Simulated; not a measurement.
## Charge state +2 of W_Si in SiO2 (P3_121)

Wanted: the geometry of W_Si at charge +2 in SiO2 (P3_121), and the states that it brings. We take a cell of 72 host atoms with 1 Si taken out and 1 W put in.

Program: an electronic-structure code. Level of theory: plane-wave PAW DFT, r2SCAN; relaxation and single points of a defect supercell at fixed charge in a uniform background. Results are calculated unless marked as measured.

### Step 1. The structure

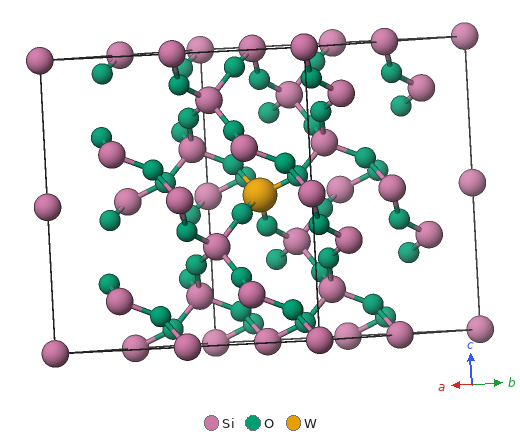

The starting structure, seen slightly off an axis (silicon pink, oxygen teal, tungsten orange). Bonds to atoms that aren't drawn are left out. Some periodic images of atoms are drawn too.

The cell holds 72 atoms: 23 Si, 48 O and 1 W. Cell: a = 9.842 Å, b = 9.842 Å, c = 10.833 Å, α = 90.0°, β = 90.0°, γ = 120.0°. It derives from SiO2 (space group P3_121). Nearest the centre at fractional (0.266, 0.266, 0.500): W10 at 0.00 Å, O9 at 1.61 Å, O14 at 1.61 Å, O16 at 1.62 Å, O4 at 1.62 Å, Si30 at 3.06 Å, Si38 at 3.06 Å, Si12 at 3.06 Å. The cell carries charge +2.

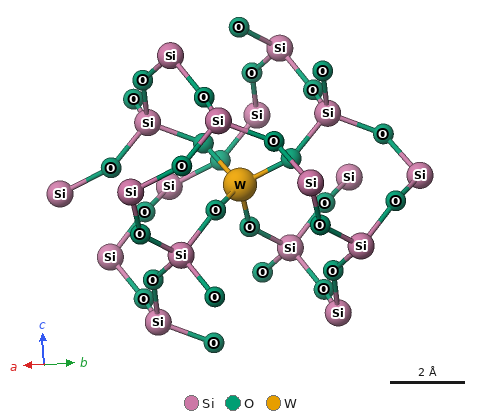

The atoms within 5 Å of the centre.

Known beforehand: the electronic dielectric constant, (2.49, 2.49, 2.52), and the static one, (4.64, 4.64, 4.86), computed on the host (DFPT, PBEsol, on the r2SCAN cell), and a cell off the functional's own equilibrium shifts the ionic part.

The cell's shortest repeat is 9.8 Å.

### Step 2. Geometry, r2SCAN

Each atom starts 0.05 Å or so off its site in a random direction: a symmetric start keeps its symmetry, and would miss off-centre moves and Jahn–Teller distortions. Forces are taken at one point at (¼, ¼, ¼). The cell holds 2 electrons fewer than the neutral one, with a uniform background that keeps it neutral on the whole.

qp2.relax/input.yaml

```yaml
crystal:
  lattice:
    - [9.84220413, 0.0, 0.0]
    - [-4.92110207, 8.52359881, 0.0]
    - [0.0, 0.0, 10.83306953]
  atoms:
    - { symbol: Si, position: [0.26551436, 0.26551436, 0.0] }
    - { symbol: Si, position: [0.0, 0.23448564, 0.33333333] }
    - { symbol: Si, position: [0.23448564, 0.0, 0.16666667] }
    - { symbol: O, position: [0.13451903, 0.2066065, 0.39229212] }
    - { symbol: O, position: [0.2933935, 0.42791253, 0.05895878] }
    - { symbol: O, position: [0.07208747, 0.36548097, 0.22562545] }
    - { symbol: O, position: [0.2066065, 0.13451903, 0.10770788] }
    - { symbol: O, position: [0.36548097, 0.07208747, 0.27437455] }
    - { symbol: O, position: [0.42791253, 0.2933935, 0.44104122] }
    - { symbol: W, position: [0.26551436, 0.26551436, 0.5] }
    - { symbol: Si, position: [0.0, 0.23448564, 0.83333333] }
    - { symbol: Si, position: [0.23448564, 0.0, 0.66666667] }
    - { symbol: O, position: [0.13451903, 0.2066065, 0.89229212] }
    - { symbol: O, position: [0.2933935, 0.42791253, 0.55895878] }
    - { symbol: O, position: [0.07208747, 0.36548097, 0.72562545] }
    - { symbol: O, position: [0.2066065, 0.13451903, 0.60770788] }
    - { symbol: O, position: [0.36548097, 0.07208747, 0.77437455] }
    - { symbol: O, position: [0.42791253, 0.2933935, 0.94104122] }
    - { symbol: Si, position: [0.26551436, 0.76551436, 0.0] }
    - { symbol: Si, position: [0.0, 0.73448564, 0.33333333] }
    - { symbol: Si, position: [0.23448564, 0.5, 0.16666667] }
    - { symbol: O, position: [0.13451903, 0.7066065, 0.39229212] }
    - { symbol: O, position: [0.2933935, 0.92791253, 0.05895878] }
    - { symbol: O, position: [0.07208747, 0.86548097, 0.22562545] }
    - { symbol: O, position: [0.2066065, 0.63451903, 0.10770788] }
    - { symbol: O, position: [0.36548097, 0.57208747, 0.27437455] }
    - { symbol: O, position: [0.42791253, 0.7933935, 0.44104122] }
    - { symbol: Si, position: [0.26551436, 0.76551436, 0.5] }
    - { symbol: Si, position: [0.0, 0.73448564, 0.83333333] }
    - { symbol: Si, position: [0.23448564, 0.5, 0.66666667] }
    - { symbol: O, position: [0.13451903, 0.7066065, 0.89229212] }
    - { symbol: O, position: [0.2933935, 0.92791253, 0.55895878] }
    - { symbol: O, position: [0.07208747, 0.86548097, 0.72562545] }
    - { symbol: O, position: [0.2066065, 0.63451903, 0.60770788] }
    - { symbol: O, position: [0.36548097, 0.57208747, 0.77437455] }
    - { symbol: O, position: [0.42791253, 0.7933935, 0.94104122] }
    - { symbol: Si, position: [0.76551436, 0.26551436, 0.0] }
    - { symbol: Si, position: [0.5, 0.23448564, 0.33333333] }
    - { symbol: Si, position: [0.73448564, 0.0, 0.16666667] }
    - { symbol: O, position: [0.63451903, 0.2066065, 0.39229212] }
    - { symbol: O, position: [0.7933935, 0.42791253, 0.05895878] }
    - { symbol: O, position: [0.57208747, 0.36548097, 0.22562545] }
    - { symbol: O, position: [0.7066065, 0.13451903, 0.10770788] }
    - { symbol: O, position: [0.86548097, 0.07208747, 0.27437455] }
    - { symbol: O, position: [0.92791253, 0.2933935, 0.44104122] }
    - { symbol: Si, position: [0.76551436, 0.26551436, 0.5] }
    - { symbol: Si, position: [0.5, 0.23448564, 0.83333333] }
    - { symbol: Si, position: [0.73448564, 0.0, 0.66666667] }
    - { symbol: O, position: [0.63451903, 0.2066065, 0.89229212] }
    - { symbol: O, position: [0.7933935, 0.42791253, 0.55895878] }
    - { symbol: O, position: [0.57208747, 0.36548097, 0.72562545] }
    - { symbol: O, position: [0.7066065, 0.13451903, 0.60770788] }
    - { symbol: O, position: [0.86548097, 0.07208747, 0.77437455] }
    - { symbol: O, position: [0.92791253, 0.2933935, 0.94104122] }
    - { symbol: Si, position: [0.76551436, 0.76551436, 0.0] }
    - { symbol: Si, position: [0.5, 0.73448564, 0.33333333] }
    - { symbol: Si, position: [0.73448564, 0.5, 0.16666667] }
    - { symbol: O, position: [0.63451903, 0.7066065, 0.39229212] }
    - { symbol: O, position: [0.7933935, 0.92791253, 0.05895878] }
    - { symbol: O, position: [0.57208747, 0.86548097, 0.22562545] }
    - { symbol: O, position: [0.7066065, 0.63451903, 0.10770788] }
    - { symbol: O, position: [0.86548097, 0.57208747, 0.27437455] }
    - { symbol: O, position: [0.92791253, 0.7933935, 0.44104122] }
    - { symbol: Si, position: [0.76551436, 0.76551436, 0.5] }
    - { symbol: Si, position: [0.5, 0.73448564, 0.83333333] }
    - { symbol: Si, position: [0.73448564, 0.5, 0.66666667] }
    - { symbol: O, position: [0.63451903, 0.7066065, 0.89229212] }
    - { symbol: O, position: [0.7933935, 0.92791253, 0.55895878] }
    - { symbol: O, position: [0.57208747, 0.86548097, 0.72562545] }
    - { symbol: O, position: [0.7066065, 0.63451903, 0.60770788] }
    - { symbol: O, position: [0.86548097, 0.57208747, 0.77437455] }
    - { symbol: O, position: [0.92791253, 0.7933935, 0.94104122] }
  host:
    repeats: [2, 2, 2]
    atoms:
      - { symbol: Si, position: [0.53102872, 0.53102872, 0.0] }
      - { symbol: Si, position: [0.0, 0.46897128, 0.66666667] }
      # ... 7 more atoms of the perfect host
total_charge: 2
basis:
  ecutwfc: 500
  xc_grid: 2
hamiltonian:
  xc: r2scan
  pseudopotentials: { kind: paw, paw: { folder: soft_1 } }
kpoints:
  mp_grid: { grid: [1, 1, 1], shift: [0.25, 0.25, 0.25] }
scf:
  occupations: { method: fixed }
  max_iter: 80
output:
  forces: true
  charged_corrections:
    epsilon: [2.49, 2.49, 2.52]
    static_epsilon: [4.64, 4.64, 4.86]
    defect_position: [0.265514, 0.265514, 0.5]
relax:
  f_tol: 0.02
  max_steps: 80
  random_displacement: { amplitude: 0.05, seed: 1859 }
checkpoint:
  write: "../qp2.relax.run"
  compress: false
  write_wavefunctions: true
  write_every: 100000
```

Command:

```console
$ dft run input.yaml --threads 4 --pin off --max-ram 15073MiB --backend cpu --events-out ev --progress --plain --runs-dir out
```

Numbers of over 12 decimals in the logs are rounded to 6 here.

What it wrote:

```text
[... repeated set-up lines and file paths are left out, and long positions are rounded to six places ...]
Engine: dft, aarch64-unknown-linux-gnu
Pseudopotentials: kind: paw
Pseudopotential: Si, paw, valence charge 4, recommended cutoff 500 eV (meta_gga), soft_1/Si.paw
Pseudopotential: O, paw, valence charge 6, recommended cutoff 500 eV (meta_gga), soft_1/O.paw
Pseudopotential: W, paw, valence charge 14, recommended cutoff 500 eV (meta_gga), soft_1/W.paw
Functional definition: r2SCAN
  parameter k0 = 0.174
  parameter k1 = 0.065
  parameter a1 = 4.9479
  exchange = r2scan_x(k0 = k0, k1 = k1, a1 = a1)
  correlation = r2scan_c
Crystal: 72 atoms, lattice volume = 908.797 Å³
Basis set: ecut = 500 eV, 23025 PW (Γ), exchange–correlation on 144×144×160 points (8 copies of the dense FFT grid, shifted against one another)
Bands: 268, of which v1, the nominal top of the filled ones, is band 196 counted from 1 (195 counted from 0)
Symmetry: 1 space group operations
k-points: 1
Non-local potential: Si, projectors of the file, l = 0: 2, l = 1: 2, l = 2: 1
Non-local potential: O, projectors of the file, l = 0: 2, l = 1: 2, l = 2: 1
Non-local potential: W, projectors of the file, l = 0: 3, l = 1: 2, l = 2: 2, l = 3: 1
PAW form: soft (Blöchl's): semilocal exchange-correlation on the pseudo side does not see the compensation charge
PAW frozen core: Si, regenerated for the run's functional (the file was generated under x = pbe(κ = 0.804, μ = 0.219515), c = pbe(β = 0.066725))
PAW frozen core: O, regenerated for the run's functional (the file was generated under x = pbe(κ = 0.804, μ = 0.219515), c = pbe(β = 0.066725))
PAW frozen core: W, regenerated for the run's functional (the file was generated under x = pbe(κ = 0.804, μ = 0.219515), c = pbe(β = 0.066725))
PAW one-centre angular grid: Si, 302 points (default); XC on 160 Gauss nodes
PAW one-centre angular grid: O, 302 points (default); XC on 160 Gauss nodes
PAW one-centre angular grid: W, 590 points (default); XC on 160 Gauss nodes
Initial density: superposition of atomic densities (chi_scale 0.1, normalization cell, long waves kept (reshape's long-wave potential 0.11 eV rms))
Initial wavefunctions: pseudopotential atomic-orbital guess
Functional: x = r2scan, c = r2scan; τ floored in thin density (d = 2e-4 eV/Å³)
SCF iter   1: F=—  HF=-52518.604022 eV  |F-HF|=—  |Δ(HF+E_count)|=         —  Δρ=1.41e-1  dr2=1.66e2  dr2_τ=1.79e1  ethr=3.10e-3  ⟨swp⟩=7.0  Hψ=882  notcnv=0  defer=70
preconditioner: auto → Resta (q_TF=auto, 2.372 Å⁻¹)  ε∞=2.6  [insulator: Δε(μ)=6.570 eV  Ē_g=19.127 eV  n_scr=212 (ndim 8)  ℏωp=24.1 eV  f_vac=0.004  ε∞_Penn≈2.6]
SCF iter   2: F=—  HF=-52477.204239 eV  |F-HF|=—  |Δ(HF+E_count)|=    4.14e1  Δρ=4.59e-2  dr2=1.04e1  dr2_τ=3.59e0  ethr=3.10e-3  ⟨swp⟩=3.0  Hψ=620  notcnv=0  defer=70
SCF iter   3: F=—  HF=-52480.017990 eV  |F-HF|=—  |Δ(HF+E_count)|=    2.81e0  Δρ=2.32e-2  dr2=2.91e0  dr2_τ=2.21e-1  ethr=2.64e-3  ⟨swp⟩=2.0  Hψ=278  notcnv=0  defer=70
SCF iter   4: F=—  HF=-52480.501579 eV  |F-HF|=—  |Δ(HF+E_count)|=   4.84e-1  Δρ=8.75e-3  dr2=6.63e-1  dr2_τ=1.32e-1  ethr=7.43e-4  ⟨swp⟩=3.0  Hψ=398  notcnv=0  defer=70
SCF iter   5: F=—  HF=-52480.361224 eV  |F-HF|=—  |Δ(HF+E_count)|=   1.40e-1  Δρ=1.57e-3  dr2=1.53e-2  dr2_τ=1.81e-3  ethr=1.69e-4  ⟨swp⟩=3.0  Hψ=475  notcnv=0  defer=70
SCF iter   6: F=—  HF=-52480.372644 eV  |F-HF|=—  |Δ(HF+E_count)|=   1.14e-2  Δρ=6.12e-4  dr2=2.71e-3  dr2_τ=3.81e-4  ethr=3.90e-6  ⟨swp⟩=3.0  Hψ=398  notcnv=0  defer=70
SCF iter   7: F=—  HF=-52480.373695 eV  |F-HF|=—  |Δ(HF+E_count)|=   1.05e-3  Δρ=2.18e-4  dr2=3.63e-4  dr2_τ=5.21e-5  ethr=6.91e-7  ⟨swp⟩=2.0  Hψ=396  notcnv=0  defer=70
SCF iter   8: F=—  HF=-52480.373743 eV  |F-HF|=—  |Δ(HF+E_count)|=   4.78e-5  Δρ=5.48e-5  dr2=2.27e-5  dr2_τ=2.68e-6  ethr=9.25e-8  ⟨swp⟩=2.0  Hψ=372  notcnv=0  defer=70
SCF iter   9: F=-52480.373759 eV  HF=-52480.373762 eV  |F-HF|=3.52e-6  |Δ(HF+E_count)|=   1.92e-5  Δρ=3.26e-5  dr2=7.23e-6  dr2_τ=9.40e-7  ethr=2.55e-9  ⟨swp⟩=5.0  Hψ=921  notcnv=0
SCF 1 converged in 9 iterations: F = -52480.373759 eV  dr2 = 7.23e-6
  greatest PAW one-centre occupation: 1.000 electrons in one spin orbital (limit 2), on the W atom at site 9 (counted from 0), in its partial waves of l = 0
relax step   1: F+E_penalty+E_count = -52480.37375859 eV  Δ(F+E_penalty+E_count) = +0.000e0 eV  max|allowed force component| = 1.138e1 eV/Å  Δτ_max = 0.0000 Å  (9 SCF iters, dr2 threshold 1.00e-5 eV, accepted)
[... the SCF cycles and remarks between the steps are left out from here to the last step ...]
relax step   2: F+E_penalty+E_count = -52485.56287136 eV  Δ(F+E_penalty+E_count) = -5.189e0 eV  max|allowed force component| = 3.690e0 eV/Å  Δτ_max = 0.1776 Å  (7 SCF iters, dr2 threshold 1.00e-4 eV, accepted)
relax step   3: F+E_penalty+E_count = -52487.33107073 eV  Δ(F+E_penalty+E_count) = -1.768e0 eV  max|allowed force component| = 6.836e-1 eV/Å  Δτ_max = 0.1480 Å  (7 SCF iters, dr2 threshold 1.00e-4 eV, accepted)
relax step   4: F+E_penalty+E_count = -52487.31557155 eV  Δ(F+E_penalty+E_count) = +1.550e-2 eV  max|allowed force component| = 7.359e-1 eV/Å  Δτ_max = 0.2000 Å  (8 SCF iters, dr2 threshold 2.92e-5 eV, rejected (line search))
relax step   5: F+E_penalty+E_count = -52487.46217457 eV  Δ(F+E_penalty+E_count) = -1.311e-1 eV  max|allowed force component| = 2.564e-1 eV/Å  Δτ_max = 0.0911 Å  (10 SCF iters, accepted)
relax step   6: F+E_penalty+E_count = -52487.47077365 eV  Δ(F+E_penalty+E_count) = -8.599e-3 eV  max|allowed force component| = 7.142e-2 eV/Å  Δτ_max = 0.0352 Å  (7 SCF iters, dr2 threshold 4.11e-6 eV, accepted)
SCF iter   1: F=—  HF=-52487.468685 eV  |F-HF|=—  |Δ(HF+E_count)|=         —  Δρ=6.87e-4  dr2=3.02e-3  dr2_τ=3.80e-2  ethr=7.75e-6  ⟨swp⟩=5.0  Hψ=530  notcnv=0  defer=70
SCF iter   2: F=—  HF=-52487.471004 eV  |F-HF|=—  |Δ(HF+E_count)|=   2.32e-3  Δρ=4.09e-4  dr2=1.15e-3  dr2_τ=4.76e-5  ethr=7.71e-7  ⟨swp⟩=2.0  Hψ=473  notcnv=0  defer=70
SCF iter   3: F=—  HF=-52487.470799 eV  |F-HF|=—  |Δ(HF+E_count)|=   2.04e-4  Δρ=1.73e-4  dr2=1.84e-4  dr2_τ=3.03e-5  ethr=2.94e-7  ⟨swp⟩=2.0  Hψ=380  notcnv=0  defer=70
SCF iter   4: F=—  HF=-52487.470777 eV  |F-HF|=—  |Δ(HF+E_count)|=   2.18e-5  Δρ=6.99e-5  dr2=2.19e-5  dr2_τ=2.54e-6  ethr=4.68e-8  ⟨swp⟩=2.0  Hψ=389  notcnv=0  defer=68
SCF iter   5: F=—  HF=-52487.471552 eV  |F-HF|=—  |Δ(HF+E_count)|=   7.75e-4  Δρ=3.41e-5  dr2=9.77e-6  dr2_τ=9.81e-7  ethr=5.57e-9  ⟨swp⟩=2.0  Hψ=393  notcnv=0  defer=67
SCF iter   6: F=—  HF=-52487.471551 eV  |F-HF|=—  |Δ(HF+E_count)|=   1.55e-6  Δρ=1.37e-5  dr2=1.37e-6  dr2_τ=1.47e-7  ethr=2.49e-9  ⟨swp⟩=2.0  Hψ=312  notcnv=0  defer=67
SCF iter   7: F=—  HF=-52487.471550 eV  |F-HF|=—  |Δ(HF+E_count)|=   3.64e-7  Δρ=4.92e-6  dr2=1.66e-7  dr2_τ=1.10e-8  ethr=3.50e-10  ⟨swp⟩=2.0  Hψ=325  notcnv=0  defer=67
SCF iter   8: F=-52487.471550 eV  HF=-52487.471550 eV  |F-HF|=2.92e-9  |Δ(HF+E_count)|=   3.24e-8  Δρ=9.98e-7  dr2=8.21e-9  dr2_τ=9.46e-10  ethr=2.55e-11  ⟨swp⟩=4.0  Hψ=808  notcnv=0
SCF 7 converged in 8 iterations: F = -52487.471550 eV  dr2 = 8.21e-9
relax step   7: F+E_penalty+E_count = -52487.47155046 eV  Δ(F+E_penalty+E_count) = -7.768e-4 eV  max|allowed force component| = 8.802e-3 eV/Å  Δτ_max = 0.0106 Å  (8 SCF iters, accepted)
NSCF: frozen V_eff on 1 k-points
the band table was solved once a step of the walk had ended and its energy, with any forces and stress, was formed, with the checks that follow a solve (1456 applications of the Hamiltonian). They found nothing against the state; [...]
iter 1 solved again at ethr=2.10e-12 eV; its pass at ethr=3.10e-3 eV (dr2=8.23e-9 eV) is discarded
SCF iter   1: F=—  HF=-52487.471550 eV  |F-HF|=—  |Δ(HF+E_count)|=         —  Δρ=9.97e-7  dr2=8.21e-9  dr2_τ=9.47e-10  ethr=2.10e-12  ⟨swp⟩=2.0  Hψ=907  notcnv=0
SCF iter   2: F=-52487.471550 eV  HF=-52487.471550 eV  |F-HF|=5.82e-11  |Δ(HF+E_count)|=  5.82e-10  Δρ=4.39e-7  dr2=1.67e-9  dr2_τ=3.89e-10  ethr=2.09e-12  ⟨swp⟩=3.0  Hψ=630  notcnv=0
SCF 8 converged in 2 iterations: F = -52487.471550 eV  dr2 = 1.67e-9
NSCF: frozen V_eff on 1 k-points
the band table was solved once a step of the walk had ended and its energy, with any forces and stress, was formed, with the checks that follow a solve (946 applications of the Hamiltonian). They found nothing against the state; [...]
SCF converged after 2 iterations
Free energy (F): -52487.471550 eV
Harris-Foulkes:  -52487.471550 eV  (|F-HF|=5.82e-11)
Internal energy: -52487.471550 eV  (E = F + TS)
E sigma→0 (E₀):  -52487.471550 eV
Fermi energy:    2.412149 eV
--- Per-component energies (eV) ---
  E_band       = -2233.938661
  E_kinetic    = 9734.172127
  E_local      = -24789.991893  (includes V_loc(G=0)·N_el)
  E_nonlocal   = 2940.118852
  E_hartree    = 9152.360225
  E_xc         = -4895.634384
  E_vxc        = -6390.603644  (∫ρ·V_xc dr)
  E_paw        = -28487.496553  (= ΣΔE_a)
  E_vpaw       = -2430.474500  (= ΣTr[D̂ρ^β])
  E_aug_tail   = 0.013561  (compensation charges beyond the density's cutoff)
  E_vtau       = 398.106344  (kinetic-family band-sum trace: ∫τ·v_τ [+ j·A + Jᵃ·Aᵃ] dr)
  E_ewald      = -16137.134196
  E_core_change = -3.879289  (= ΣΔE_core)
  E_smearing   = -0.000000  (= −TS)
  E_closure    = -0.000000  (closes the sum)
  E_deformation_potential = 24.209299  (in the stress; not in F)
  Σ components = -52487.471550   (vs F -52487.471550, Δ=0.00e0)
--- Forces (eV/Å), atoms counted from 1 ---
  atom   1  Si    -0.00092857    -0.00050985    -0.00139142
  atom   2  Si    -0.00804404    -0.00163878    -0.00468559
  [... 1 atom left out ...]
  atom   4  O      0.00013612     0.00290530     0.00016928
  [... 4 atoms left out ...]
  atom   9  O     -0.00097115    -0.00248558    -0.00035507
  atom  10  W      0.00735017     0.00849865     0.00251943
  [... 1 atom left out ...]
  atom  12  Si     0.00020289    -0.00881802     0.00332811
  [... 1 atom left out ...]
  atom  14  O     -0.00211260    -0.00387884    -0.00191734
  [... 1 atom left out ...]
  atom  16  O      0.00275253     0.00382039     0.00004504
  [... 13 atoms left out ...]
  atom  30  Si     0.00107950    -0.00377027    -0.00648698
  [... 1 atom left out ...]
  atom  32  O     -0.00197430     0.00157073     0.00444448
  [... 5 atoms left out ...]
  atom  38  Si    -0.00356880    -0.00243897     0.00730010
  [... 34 atoms left out ...]
  max |Σ_I F_I| component: 1.22e-3 eV/Å
--- Charged-cell corrections in eV (Makov–Payne, q = +2.000 e, ε = [4.640, 4.640, 4.860]) ---
  F (periodic)     = -52487.471550  (uncorrected; the corrections below are reported, never added to it)
  E_corr1          = +1.791898  (monopole, q²α_M/2ε̄L, of the cell on which ε is isotropic)
  F Makov-Payne    = -52485.679652  (F + E_corr1; no measured alignment; for a localised charge, not one spread in a band: unchecked)
  no potential alignment in this run, which stands beside a crystal: run the host's input off dft write-host-input, and read the two finished runs by dft place-levels (neither reads a slab, a wire or a sheet, whose cell leaves a vacuum)
--- Band table (eV) ---
  k-point 0: bands = ["-75.0660", "-38.8264", "-38.8243", "-38.7839", [... 260 left out ...] "15.0381", "15.0673", "15.1227", "15.1939"]
--- Relaxed structure (7 steps of the walk, 6 accepted, 0 SCFs on fresh bases) ---
  F+E_penalty+E_count = -52487.47155046 eV   max|allowed force component| = 8.802e-3 eV/Å
  atoms:
    - { symbol: Si, position: [0.270332, 0.270681, -8.746751751385948e-5] }
    - { symbol: Si, position: [-0.015992, 0.236529, 0.322518] }
    [... 1 atom left out ...]
    - { symbol: O, position: [0.126792, 0.206070, 0.383836] }
    [... 4 atoms left out ...]
    - { symbol: O, position: [0.448980, 0.301376, 0.432552] }
    - { symbol: W, position: [0.273245, 0.273713, 0.499938] }
    [... 1 atom left out ...]
    - { symbol: Si, position: [0.236293, -0.015425, 0.677387] }
    [... 1 atom left out ...]
    - { symbol: O, position: [0.300821, 0.449470, 0.567215] }
    [... 1 atom left out ...]
    - { symbol: O, position: [0.205817, 0.127376, 0.616125] }
    [... 13 atoms left out ...]
    - { symbol: Si, position: [0.225767, 0.515666, 0.681455] }
    [... 1 atom left out ...]
    - { symbol: O, position: [0.297740, 0.933404, 0.558828] }
    [... 5 atoms left out ...]
    - { symbol: Si, position: [0.515121, 0.226149, 0.318409] }
    [... 34 atoms left out ...]
```

Elapsed: 2.7 min, on 4 threads of Arm Neoverse V1, shared host; peak memory 2.2 GiB.

(Continued in part 2 of 2.)

[Logs are printed without paths, hosts, clocks, repeated set-up lines and the standing remarks that a program may print on its own settings, such as how far it seeks lower states.]

[Hosts, paths, dates, database ids (printed as entryN), source tags and the programs' standing remarks are cut or masked in the printed files.]

[A defect's name tells the site on which it was built; relaxed atoms can leave that site.]

[For some hosts the program warned that the k-mesh of the response run may be too coarse for force constants and the static dielectric constant; such warnings are not shown here.]
